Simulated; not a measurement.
# Work function of Al(110): what the settings cost and change

How far do functional and pseudopotentials move the work function of Al(110), and at what cost?

Calculated with an electronic-structure code; plane-wave DFT, PBE, built-in PAW, in the first sound run; inputs show where later runs differ.

**What experiment says.**

“Properties of real metallic surfaces: Effects of density functional semilocality and van der Waals nonlocality” (2017, arxiv:1702.08515) quotes from earlier work for Al (clean (110) face, a compiled value): work function (clean (110) face, a compiled value) 4.23 eV.

## (1) The starting structure

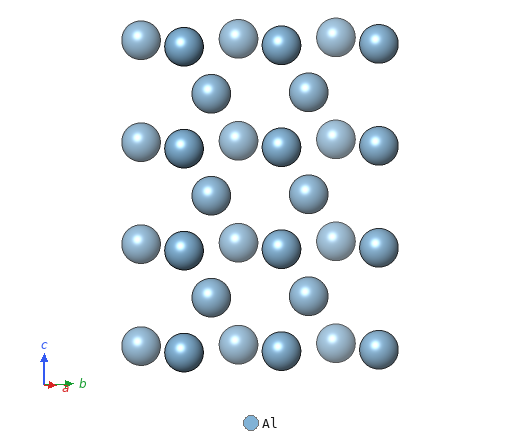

The starting structure, seen from the side, with the c axis up (aluminium light blue). 1×2×1 cells are drawn. Some periodic images of atoms are drawn too.

The cell holds 7 atoms: 7 Al. Cell: a = 4.050 Å, b = 2.864 Å, c = 26.591 Å, α = 90.0°, β = 90.0°, γ = 90.0°. Vacuum lies along c.

## (2) Run, setting PBE, built-in PAW (420 eV)

A work function rests on the faint tail of the density, so the SCF threshold is tight. PBE on the default files comes first; the next runs keep the geometry and change functional or files, each at the cutoff that its files recommend; a relaxation and, for heavy metals, spin-orbit coupling close the ladder.

Input file input.yaml:

```yaml
crystal:
  lattice:
    - [4.05, 0.0, 0.0]
    - [0.0, 2.8637824638, 0.0]
    - [0.0, 0.0, 26.5913473914]
  atoms:
    - { symbol: Al, position: [0.0, 0.0, 0.3384559597] }
    - { symbol: Al, position: [0.5, 0.5, 0.3923039731] }
    - { symbol: Al, position: [0.0, 0.0, 0.4461519866] }
    - { symbol: Al, position: [0.5, 0.5, 0.5] }
    - { symbol: Al, position: [0.0, 0.0, 0.5538480134] }
    - { symbol: Al, position: [0.5, 0.5, 0.6076960269] }
    - { symbol: Al, position: [0.0, 0.0, 0.6615440403] }
kpoints:
  mp_grid: { grid: [10, 14, 1] }
hamiltonian:
  xc: pbe
scf:
  occupations: { method: fermi_dirac, width: 0.1 }
  convergence: { dr2_threshold: 1.0e-09 }
efield:
  axis: 3
  dipole_correction: true
  ramp_position: 0.97
  ramp_width: 0.06
output:
  write_potential: true
  write_density: true
  volumetric_format: npy
  elf: true
```

On the command line:

```bash
dft run input.yaml --threads 2 --pin off --max-ram 3072MiB --backend cpu --events-out ev --progress --plain --runs-dir out
```

Numbers of over 12 decimals in the logs are rounded to 6 here.

The log of the run:

```text
Engine: dft, aarch64-unknown-linux-gnu
Pseudopotentials: kind: paw
Pseudopotential: Al, paw, valence charge 3, recommended cutoff 420 eV (normal), Al.paw
Functional definition: PBE
  parameter kappa = 0.804
  parameter beta = 0.066725
  exchange = pbe_x(kappa = kappa, mu = beta*pi^2/3)
  correlation = pbe_c(beta = beta)
Crystal: 7 atoms, lattice volume = 308.415 Å³
Basis set: ecut = 420 eV, 6033 PW (Γ)
Bands: 18, of which v1, the nominal top of the filled ones, is band 11 counted from 1 (10 counted from 0)
Symmetry: 4 space group operations
k-points: 48 of 140
Non-local potential: Al, projectors of the file, l = 0: 2, l = 1: 2, l = 2: 1
PAW form: soft (Blöchl's): semilocal exchange-correlation on the pseudo side does not see the compensation charge
PAW one-centre angular grid: Al, 110 points (default); XC on 64 Gauss nodes
Initial density: superposition of atomic densities (neutral atoms: chi_scale 0, normalization atom), corrected by the library's trained network
Initial wavefunctions: pseudopotential atomic-orbital guess
Functional: x = pbe(κ = 0.804, μ = 0.219515), c = pbe(β = 0.066725)
SCF iter   1: F=—  HF=-3761.074094 eV  |F-HF|=—  |Δ(HF+E_count)|=         —  Δρ=9.71e-4  dr2=6.75e-3  ethr=1.77e-3  p=0.000 e·Å  D=7.02e-15 V/Å  ΔV_dip=-0.00 eV  dr2_dipole=2.51e-8  V_vac-E_F(+/−)=4.00/4.00 eV  ⟨swp⟩=9.0  Hψ=6369  notcnv=0
efield: sawtooth ramp at fractional position 0.9700 (set: `efield.ramp_position`, or a place that a band, a saddle search or an elastic batch's reference lends), width 0.0600; the density the first Hamiltonian is built on has a dipole p = 0.000 e·Å; the dipole correction subtracts the counter field D = 7.02e-15 V/Å, which shifts the + side's vacuum level by -0.00 eV against the − side's; the planar-averaged density in the ramp window peaks in size at 6.7e-6 e/Å³
preconditioner: auto → LDOS  [metal: Δε(μ)=0.003 eV  Ē_g=6.376 eV  σ=0.100 eV  W_gap=0.01  n_scr=28 (ndim 8)  ℏωp=9.7 eV  f_vac=0.506  D(μ)=3.49/eV (n_scr^D=12)  β→1.0]
SCF iter   2: F=—  HF=-3761.074142 eV  |F-HF|=—  |Δ(HF+E_count)|=   4.84e-5  Δρ=3.01e-4  dr2=5.05e-4  ethr=3.21e-5  p=-0.000 e·Å  D=-5.45e-6 V/Å  ΔV_dip=0.00 eV  dr2_dipole=1.60e-8  V_vac-E_F(+/−)=4.04/4.04 eV  ⟨swp⟩=2.7  Hψ=1909  notcnv=0  defer=6
SCF iter   3: F=—  HF=-3761.074276 eV  |F-HF|=—  |Δ(HF+E_count)|=   1.33e-4  Δρ=9.34e-5  dr2=6.91e-5  ethr=2.41e-6  p=-0.000 e·Å  D=-1.06e-6 V/Å  ΔV_dip=0.00 eV  dr2_dipole=1.49e-9  V_vac-E_F(+/−)=4.04/4.04 eV  ⟨swp⟩=2.4  Hψ=1444  notcnv=0  defer=6
SCF iter   4: F=—  HF=-3761.074287 eV  |F-HF|=—  |Δ(HF+E_count)|=   1.11e-5  Δρ=2.65e-5  dr2=4.70e-6  ethr=3.29e-7  p=-0.000 e·Å  D=-1.96e-7 V/Å  ΔV_dip=0.00 eV  dr2_dipole=2.10e-11  V_vac-E_F(+/−)=4.04/4.04 eV  ⟨swp⟩=2.5  Hψ=1346  notcnv=0  defer=6
SCF iter   5: F=—  HF=-3761.074288 eV  |F-HF|=—  |Δ(HF+E_count)|=   8.63e-7  Δρ=6.68e-6  dr2=3.13e-7  ethr=2.24e-8  p=-0.000 e·Å  D=-7.19e-8 V/Å  ΔV_dip=0.00 eV  dr2_dipole=1.79e-12  V_vac-E_F(+/−)=4.04/4.04 eV  ⟨swp⟩=2.6  Hψ=1404  notcnv=0  defer=6
SCF iter   6: F=—  HF=-3761.074297 eV  |F-HF|=—  |Δ(HF+E_count)|=   9.56e-6  Δρ=1.06e-6  dr2=1.58e-8  ethr=1.49e-9  p=-0.000 e·Å  D=-2.60e-9 V/Å  ΔV_dip=0.00 eV  dr2_dipole=1.92e-12  V_vac-E_F(+/−)=4.04/4.04 eV  ⟨swp⟩=2.7  Hψ=1497  notcnv=0  defer=6
SCF iter   7: F=-3761.074297 eV  HF=-3761.074297 eV  |F-HF|=6.30e-10  |Δ(HF+E_count)|=   1.02e-8  Δρ=2.15e-7  dr2=1.76e-10  ethr=4.76e-12  p=0.000 e·Å  D=1.28e-8 V/Å  ΔV_dip=-0.00 eV  dr2_dipole=9.36e-14  V_vac-E_F(+/−)=4.04/4.04 eV  ⟨swp⟩=6.0  Hψ=3754  notcnv=0
SCF 1 converged in 7 iterations: F = -3761.074297 eV  dr2 = 1.76e-10
  greatest PAW one-centre occupation: 0.484 electrons in one spin orbital (limit 2), on the Al atom at site 6 (counted from 0), in its partial waves of l = 0
WARN: The output density's exchange-correlation potential varies sharply where the density is thin. Do not read a vacuum level from v_tot or v_xc, or from such a field of the output density. On a cell that repeats whose density bears no net charge and no dipole along the vacuum's axis use v_es (v_loc + v_h of the components); under efield.dipole_correction with no amplitude use v_es + v_field, which holds any externa [...]
SCF converged after 7 iterations
Free energy (F): -3761.074297 eV
Harris-Foulkes:  -3761.074297 eV  (|F-HF|=6.30e-10)
Internal energy: -3760.960767 eV  (E = F + TS)
E sigma→0 (E₀):  -3761.017532 eV
Entropy (-TS):   -0.113530 eV (-16.219 meV/atom)
Fermi energy:    0.506241 eV
Dipole field:    D = -0.000000 V/Å  (p = -0.000001 e·Å, saw-weighted, corrected)
Work function:   Φ+ = 4.0375 eV   Φ− = 4.0375 eV
Levels:          The Fermi level and band energies are counted from a zero that moves with the ramp; work functions are not
--- Per-component energies (eV) ---
  E_band       = -76.140544
  E_kinetic    = 151.496742
  E_local      = -5783.955266  (includes V_loc(G=0)·N_el)
  E_nonlocal   = 73.187249
  E_hartree    = 2852.550403
  E_xc         = -273.609875
  E_vxc        = -196.592902  (∫ρ·V_xc dr)
  E_paw        = -3271.023544  (= ΣΔE_a)
  E_vpaw       = -25.377105  (= ΣTr[D̂ρ^β])
  E_aug_tail   = -0.000015  (compensation charges beyond the density's cutoff)
  E_efield     = 0.000000  (sawtooth field / dipole correction)
  E_vefield    = 0.000000  (∫n·V_field dr)
  E_ewald      = 2490.393538
  E_smearing   = -0.113530  (= −TS)
  E_closure    = -0.000000  (closes the sum)
  Σ components = -3761.074297   (vs F -3761.074297, Δ=0.00e0)
--- Band table (eV; the first three rows and the last of 48) ---
  k-point 0: bands = [... 7 lower, -1.2002, -0.7480, 0.2443, 0.2599, 0.6369, 1.9782, 2.1519, 2.9841, ... 3 higher]
  k-point 1: bands = [... 7 lower, -1.1160, -0.6598, 0.3287, 0.3465, 0.7140, 2.0571, 2.2363, 3.0511, ... 3 higher]
  k-point 2: bands = [... 7 lower, -0.8631, -0.4003, 0.5817, 0.6003, 0.9106, 2.2613, 2.4895, 2.5623, ... 3 higher]
  k-point 47: bands = [... 7 lower, -2.3929, -1.5641, -1.5521, -1.4347, -0.3361, -0.2367, 0.9146, 0.9748, ... 3 higher]
```

Run time: 42 s. Hardware: 2 threads of Arm Neoverse N1, shared host; peak memory 0.6 GiB; 73 s of CPU time.

This step gave:

* energy at zero smearing: -3761.0175 eV
* work function, upper face: 4.037 eV

Running mean over 1.432 Å of the planar mean; the ramp of the sawtooth is left out. Table of electron's electrostatic potential energy less the Fermi level by z:

| z (Å) | electron's electrostatic potential energy less the Fermi level (eV) |
| --- | --- |
| 4 | 4.04 |
| 6 | 4.00 |
| 8 | 0.758 |
| 10 | -4.56 |
| 12 | -4.61 |
| 14 | -4.61 |
| 16 | -4.60 |
| 18 | -1.98 |
| 20 | 3.89 |
| 22 | 4.04 |

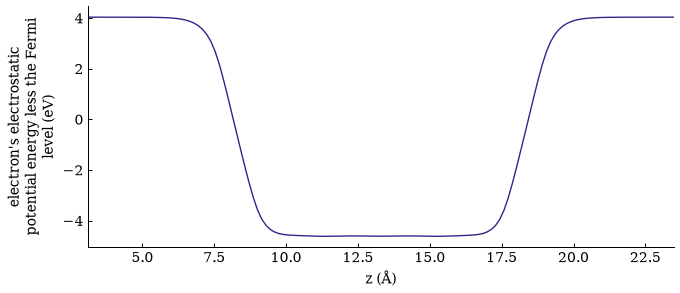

Electron's electrostatic potential energy less the Fermi level, plotted against z.

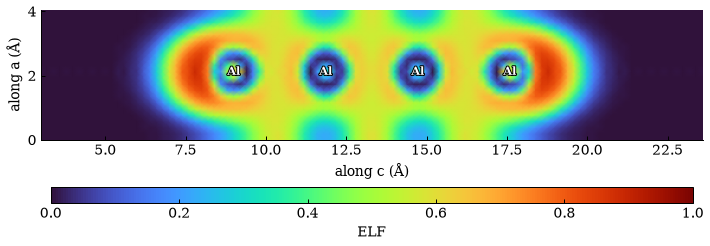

ELF in the ca plane at fractional y = 0.000, with atoms of Al within 0.2 Å of it. It is the smooth field of the valence electrons, not physical close to the nuclei. The map starts off the cell's origin, so that atoms lie inside it. The far vacuum is left out of the map.

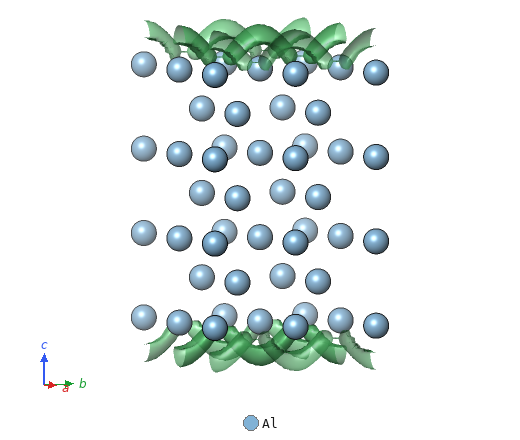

Surface of ELF = 0.81. 2×2×1 cells are drawn.

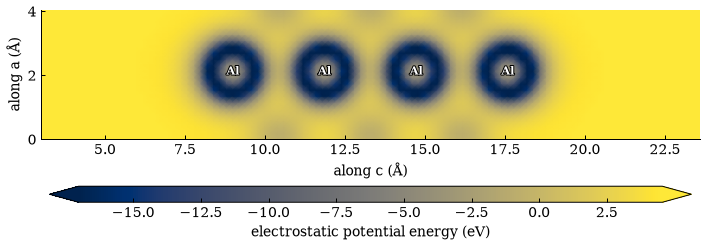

Electrostatic potential energy in the ca plane at fractional y = 0.000, with atoms of Al within 0.2 Å of it. With pseudopotentials it is smooth inside the atoms' cores, unlike the true potential. The map starts off the cell's origin, so that atoms lie inside it. The far vacuum is left out of the map.

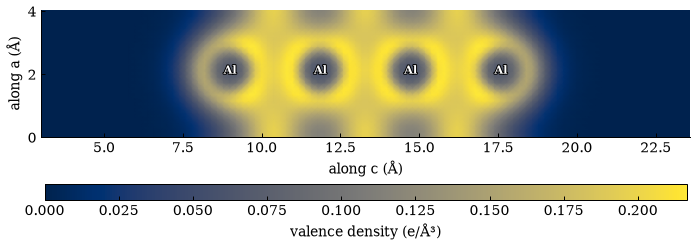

Valence density in the ca plane at fractional y = 0.000, with atoms of Al within 0.2 Å of it. It is the smooth field of the valence electrons, not physical close to the nuclei. The map starts off the cell's origin, so that atoms lie inside it. The far vacuum is left out of the map.

The work function is 4.037 eV.

## (3) Slab

This step: plane-wave DFT, LDA, built-in PAW.

input.yaml, as its differences from that of step 2:

```diff
@@ -16,3 +16,3 @@
 hamiltonian:
-  xc: pbe
+  xc: lda
 scf:
@@ -29,2 +29 @@
   volumetric_format: npy
-  elf: true
```

The log of the run:

```text
[...]
Crystal: 7 atoms, lattice volume = 308.415 Å³
Basis set: ecut = 420 eV, 6033 PW (Γ)
Bands: 18, of which v1, the nominal top of the filled ones, is band 11 counted from 1 (10 counted from 0)
Symmetry: 4 space group operations
k-points: 48 of 140
[...]
k-point 0: bands = [... 7 lower, -1.3466, -0.9397, 0.0692, 0.0913, 0.4687, 1.7634, 1.9906, 2.8007, ... 3 higher]
  k-point 1: bands = [... 7 lower, -1.2627, -0.8511, 0.1562, 0.1753, 0.5462, 1.8438, 2.0746, 2.8686, ... 3 higher]
  k-point 2: bands = [... 7 lower, -1.0109, -0.5892, 0.4133, 0.4272, 0.7464, 2.0604, 2.3264, 2.3604, ... 3 higher]
  k-point 47: bands = [... 7 lower, -2.5872, -1.7396, -1.6983, -1.5749, -0.5564, -0.3836, 0.7220, 0.7476, ... 3 higher]
[key lines of the parts left out:]
SCF converged after 8 iterations
Free energy (F): -3588.381655 eV
Fermi energy:    0.334008 eV
Dipole field:    D = -0.000000 V/Å  (p = -0.000000 e·Å, saw-weighted, corrected)
Work function:   Φ+ = 4.1945 eV   Φ− = 4.1945 eV
```

Wall time 45 s (2 threads); peak memory 0.58 GiB.

The work function is 4.194 eV, +0.157 eV from the run “PBE, built-in PAW (420 eV)”, at 1.0 times its CPU time.

## (4) Run

This step: plane-wave DFT, PBEsol, built-in PAW.

input.yaml, as its differences from that of step 3:

```diff
@@ -16,3 +16,3 @@
 hamiltonian:
-  xc: lda
+  xc: pbesol
 scf:
```

The log of the run:

```text
[...]
Crystal: 7 atoms, lattice volume = 308.415 Å³
Basis set: ecut = 420 eV, 6033 PW (Γ)
Bands: 18, of which v1, the nominal top of the filled ones, is band 11 counted from 1 (10 counted from 0)
Symmetry: 4 space group operations
k-points: 48 of 140
[...]
k-point 0: bands = [... 7 lower, -1.2432, -0.8020, 0.2013, 0.2029, 0.5933, 1.9152, 2.1081, 2.9573, ... 3 higher]
  k-point 1: bands = [... 7 lower, -1.1590, -0.7138, 0.2855, 0.2893, 0.6703, 1.9941, 2.1924, 3.0237, ... 3 higher]
  k-point 2: bands = [... 7 lower, -0.9064, -0.4546, 0.5384, 0.5427, 0.8667, 2.1994, 2.4454, 2.5129, ... 3 higher]
  k-point 47: bands = [... 7 lower, -2.4373, -1.6122, -1.5946, -1.4804, -0.3854, -0.2790, 0.8637, 0.9396, ... 3 higher]
[key lines of the parts left out:]
SCF converged after 7 iterations
Free energy (F): -3670.140215 eV
Fermi energy:    0.457833 eV
Dipole field:    D = -0.000000 V/Å  (p = -0.000000 e·Å, saw-weighted, corrected)
Work function:   Φ+ = 4.0814 eV   Φ− = 4.0814 eV
```

Elapsed: 43 s, on 2 threads; peak memory 0.6 GiB; 71 s of CPU time.

The work function is 4.081 eV, +0.044 eV from the run “PBE, built-in PAW (420 eV)”, at 0.97 times its CPU time.

## (5) Slab

This step: plane-wave DFT, RPBE, built-in PAW.

input.yaml, as its differences from that of step 4:

```diff
@@ -16,3 +16,3 @@
 hamiltonian:
-  xc: pbesol
+  xc: rpbe
 scf:
```

The log of the run:

```text
[...]
Crystal: 7 atoms, lattice volume = 308.415 Å³
Basis set: ecut = 420 eV, 6033 PW (Γ)
Bands: 18, of which v1, the nominal top of the filled ones, is band 11 counted from 1 (10 counted from 0)
Symmetry: 4 space group operations
k-points: 48 of 140
[...]
k-point 0: bands = [... 7 lower, -1.1367, -0.6483, 0.3110, 0.3582, 0.7126, 2.0869, 2.2223, 3.0402, ... 3 higher]
  k-point 1: bands = [... 7 lower, -1.0523, -0.5605, 0.3955, 0.4440, 0.7892, 2.1645, 2.3069, 3.1073, ... 3 higher]
  k-point 2: bands = [... 7 lower, -0.7989, -0.3034, 0.6491, 0.6946, 0.9829, 2.3601, 2.5606, 2.6595, ... 3 higher]
  k-point 47: bands = [... 7 lower, -2.2907, -1.5073, -1.4563, -1.3743, -0.2182, -0.1733, 0.9918, 1.1175, ... 3 higher]
[key lines of the parts left out:]
SCF converged after 7 iterations
Free energy (F): -3781.784061 eV
Fermi energy:    0.588618 eV
Dipole field:    D = -0.000000 V/Å  (p = -0.000000 e·Å, saw-weighted, corrected)
Work function:   Φ+ = 3.9673 eV   Φ− = 3.9673 eV
```

It took 43 s on 2 threads; peak memory 0.6 GiB; 71 s of CPU time.

The work function is 3.967 eV, -0.070 eV from the run “PBE, built-in PAW (420 eV)”, at 0.97 times its CPU time.

## (6) Run

This step: plane-wave DFT, r2SCAN, built-in PAW.

input.yaml, as its differences from that of step 5:

```diff
@@ -16,3 +16,3 @@
 hamiltonian:
-  xc: rpbe
+  xc: r2scan
 scf:
```

The log of the run:

```text
[...]
Crystal: 7 atoms, lattice volume = 308.415 Å³
Basis set: ecut = 500 eV, 7845 PW (Γ), exchange–correlation on 120×96×800 points (64 copies of the dense FFT grid, shifted against one another)
Bands: 18, of which v1, the nominal top of the filled ones, is band 11 counted from 1 (10 counted from 0)
Symmetry: 4 space group operations
k-points: 48 of 140
[...]
k-point 0: bands = [... 7 lower, -1.3925, -0.7907, 0.1503, 0.2806, 0.5944, 2.1463, 2.1894, 3.1661, ... 3 higher]
  k-point 1: bands = [... 7 lower, -1.3023, -0.6995, 0.2406, 0.3687, 0.6746, 2.2235, 2.2798, 3.2305, ... 3 higher]
  k-point 2: bands = [... 7 lower, -1.0318, -0.4365, 0.5114, 0.6202, 0.8724, 2.4019, 2.5511, 2.7410, ... 3 higher]
  k-point 47: bands = [... 7 lower, -2.4915, -1.8222, -1.6588, -1.6383, -0.3633, -0.2588, 0.9083, 1.1480, ... 3 higher]
[key lines of the parts left out:]
SCF converged after 9 iterations
Free energy (F): -3781.180592 eV
Fermi energy:    0.487503 eV
Dipole field:    D = 0.000000 V/Å  (p = 0.000000 e·Å, saw-weighted, corrected)
Work function:   Φ+ = 4.0910 eV   Φ− = 4.0910 eV
```

Run time: 1.8 min. Hardware: 2 threads; peak memory 1.1 GiB.

The work function is 4.091 eV, +0.053 eV from the run “PBE, built-in PAW (420 eV)”, at 2.5 times its CPU time.

## (7) Slab

This step: plane-wave DFT, PBE, JTH PAW.

input.yaml, as its differences from that of step 6:

```diff
@@ -16,3 +16,4 @@
 hamiltonian:
-  xc: r2scan
+  xc: pbe
+  pseudopotentials: { kind: paw, source: jth }
 scf:
```

The log of the run:

```text
[...]
k-point 0: bands = [... 7 lower, -1.2081, -0.7496, 0.2401, 0.2589, 0.6319, 1.9776, 2.1513, 2.9816, ... 3 higher]
  k-point 1: bands = [... 7 lower, -1.1236, -0.6614, 0.3246, 0.3454, 0.7091, 2.0565, 2.2359, 3.0488, ... 3 higher]
  k-point 2: bands = [... 7 lower, -0.8700, -0.4020, 0.5784, 0.5994, 0.9065, 2.2614, 2.4897, 2.5595, ... 3 higher]
  k-point 47: bands = [... 7 lower, -2.3985, -1.5704, -1.5570, -1.4422, -0.3418, -0.2425, 0.9106, 0.9666, ... 3 higher]
[key lines of the parts left out:]
SCF converged after 8 iterations
Free energy (F): -3760.683514 eV
Fermi energy:    0.502695 eV
Dipole field:    D = -0.000000 V/Å  (p = -0.000000 e·Å, saw-weighted, corrected)
Work function:   Φ+ = 4.0411 eV   Φ− = 4.0411 eV
```

Run time: 71 s. Hardware: 2 threads; peak memory 0.8 GiB.

The work function is 4.041 eV, +0.004 eV from the run “PBE, built-in PAW (420 eV)”, at 1.7 times its CPU time.

## (8) Slab

This step: plane-wave DFT, PBE, norm-conserving.

input.yaml, as its differences from that of step 7:

```diff
@@ -17,3 +17,3 @@
   xc: pbe
-  pseudopotentials: { kind: paw, source: jth }
+  pseudopotentials: { kind: nc }
 scf:
```

The log of the run:

```text
[...]
Crystal: 7 atoms, lattice volume = 308.415 Å³
Basis set: ecut = 544.227725 eV, 8993 PW (Γ)
Bands: 18, of which v1, the nominal top of the filled ones, is band 11 counted from 1 (10 counted from 0)
Symmetry: 4 space group operations
k-points: 48 of 140
[...]
k-point 0: bands = [... 7 lower, -1.2102, -0.7554, 0.2369, 0.2534, 0.6278, 1.9730, 2.1473, 2.9784, ... 3 higher]
  k-point 1: bands = [... 7 lower, -1.1258, -0.6672, 0.3214, 0.3400, 0.7050, 2.0520, 2.2319, 3.0457, ... 3 higher]
  k-point 2: bands = [... 7 lower, -0.8725, -0.4076, 0.5750, 0.5941, 0.9025, 2.2568, 2.4856, 2.5546, ... 3 higher]
  k-point 47: bands = [... 7 lower, -2.4030, -1.5713, -1.5603, -1.4443, -0.3477, -0.2439, 0.9062, 0.9587, ... 3 higher]
[key lines of the parts left out:]
SCF converged after 8 iterations
Free energy (F): -1169.561435 eV
Fermi energy:    0.498203 eV
Dipole field:    D = 0.000000 V/Å  (p = 0.000000 e·Å, saw-weighted, corrected)
Work function:   Φ+ = 4.0425 eV   Φ− = 4.0425 eV
```

Elapsed: 64 s, on 2 threads; peak memory 0.65 GiB; 1.9 min of CPU time.

The work function is 4.043 eV, +0.005 eV from the run “PBE, built-in PAW (420 eV)”, at 1.5 times its CPU time.

## (9) Run

This step: plane-wave DFT, LDA, norm-conserving.

input.yaml, as its differences from that of step 8:

```diff
@@ -16,3 +16,3 @@
 hamiltonian:
-  xc: pbe
+  xc: lda
   pseudopotentials: { kind: nc }
```

The log of the run:

```text
[...]
Crystal: 7 atoms, lattice volume = 308.415 Å³
Basis set: ecut = 598.650497 eV, 10193 PW (Γ)
Bands: 18, of which v1, the nominal top of the filled ones, is band 11 counted from 1 (10 counted from 0)
Symmetry: 4 space group operations
k-points: 48 of 140
[...]
k-point 0: bands = [... 7 lower, -1.3618, -0.9476, 0.0620, 0.0806, 0.4582, 1.7565, 1.9845, 2.7938, ... 3 higher]
  k-point 1: bands = [... 7 lower, -1.2776, -0.8591, 0.1490, 0.1648, 0.5358, 1.8371, 2.0688, 2.8621, ... 3 higher]
  k-point 2: bands = [... 7 lower, -1.0249, -0.5974, 0.4062, 0.4176, 0.7369, 2.0545, 2.3214, 2.3506, ... 3 higher]
  k-point 47: bands = [... 7 lower, -2.5995, -1.7504, -1.7102, -1.5892, -0.5703, -0.3951, 0.7026, 0.7374, ... 3 higher]
[key lines of the parts left out:]
SCF converged after 7 iterations
Free energy (F): -448.355451 eV
Fermi energy:    0.323873 eV
Dipole field:    D = -0.000000 V/Å  (p = -0.000000 e·Å, saw-weighted, corrected)
Work function:   Φ+ = 4.1994 eV   Φ− = 4.1994 eV
```

Run time: 73 s. Hardware: 2 threads; peak memory 0.71 GiB; 2.1 min of CPU time.

The work function is 4.199 eV, +0.162 eV from the run “PBE, built-in PAW (420 eV)”, at 1.7 times its CPU time.

[end of part 1 of 2]

[Logs are printed without paths, hosts, clocks, repeated set-up lines and the standing remarks that a program may print on its own settings, such as how far it seeks lower states.]

[Hosts, paths, dates, database ids (printed as entryN), source tags and the programs' standing remarks are cut or masked in the printed files.]

[Maps of the electrostatic potential energy from the program leave out the sawtooth potential of an applied field or a dipole correction, so their vacuum need not be flat; planar profiles and work functions include it.]
